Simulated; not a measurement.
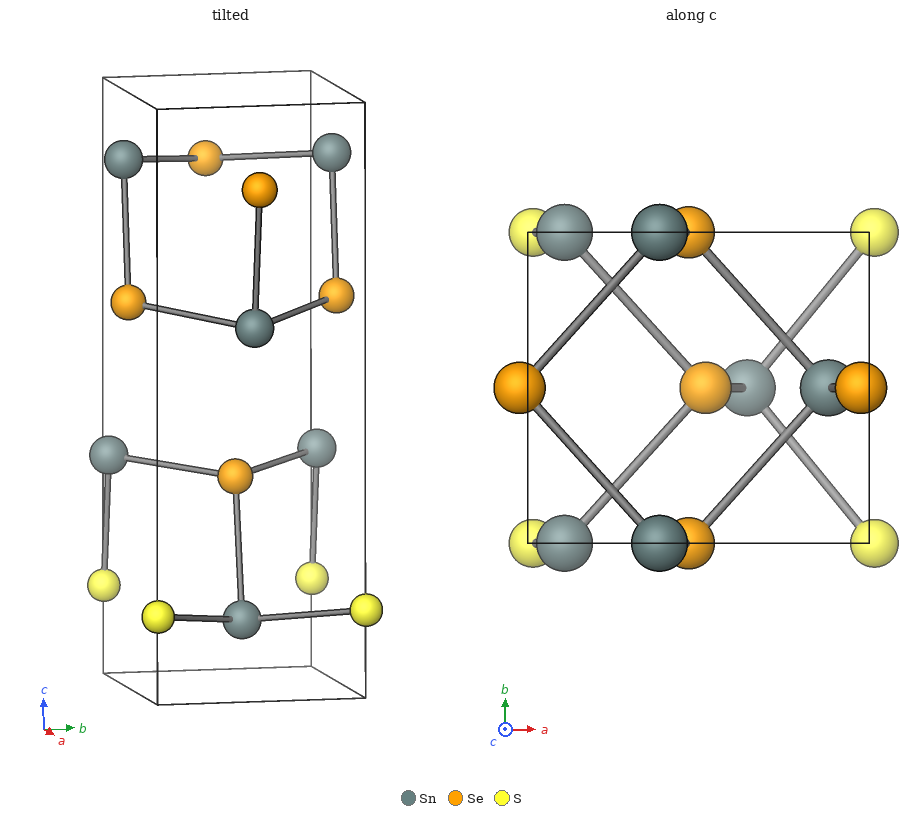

This ball-and-stick model is shown slightly off an axis and along the c axis. Lines trace the edges of the conventional unit cell. Cell: a = 4.56 Å, b = 4.16 Å, c = 11.68 Å, α = 90.00°, β = 90.23°, γ = 90.00°.

The structure comes from a structure type filled with these elements by a generator (whether the compound takes this form wasn't checked). Earlier steps of the study, as a rule a relaxation of our own, may have changed the cell and positions, so they can lie some per cent off the listed ones. The program was used for an electronic-structure calculation on it.

**What structure is drawn here?**

It has the composition Sn4Se3S. Space group: Pm (No. 6). Lattice: primitive monoclinic. The cell comprises 1 formula unit: 4 Sn, 3 Se, 1 S. Counting atoms within bonding range gives coordination numbers of Sn 3, Se 3 and S 3.

Calculation details: DFT PBE, scalar-relativistic, plane waves, PAW; 420 eV cutoff, k-points about 0.23 Å⁻¹ apart, Gaussian smearing of 0.02 eV, no spin polarisation.

**Predict the gap.**

A semiconductor at this level, with a gap of 0.74 eV, indirect.

**How are the electrons shared out in a Bader analysis?**

Sn +0.82 to +0.91 e; Se -0.82 e; S -0.95 e.

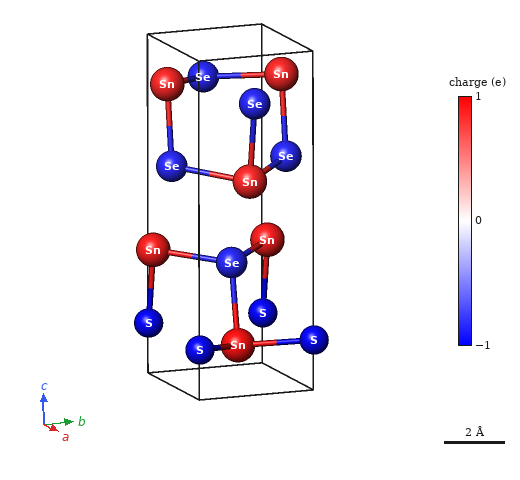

The atoms coloured by those charges. The run's cell of 8 atoms is drawn, so axes and origin can differ from the first picture.

**Can this geometry be taken as optimised?**

Yes. The largest force is 0.01 eV/Å. The pressure is 0.0 GPa, close to zero.

Cost: the PBE single point behind this (8 atoms in its input) took 4.1 min of wall time on 4 threads of Intel Xeon at 2.5 GHz (Skylake/Cascade Lake), with a peak memory of 2.2 GiB. The command was `dft run input.yaml --threads 4 --pin off --max-ram 8192MiB --backend cpu --events-out ev --progress --plain --runs-dir out`. The host was shared, and the program was a development build.
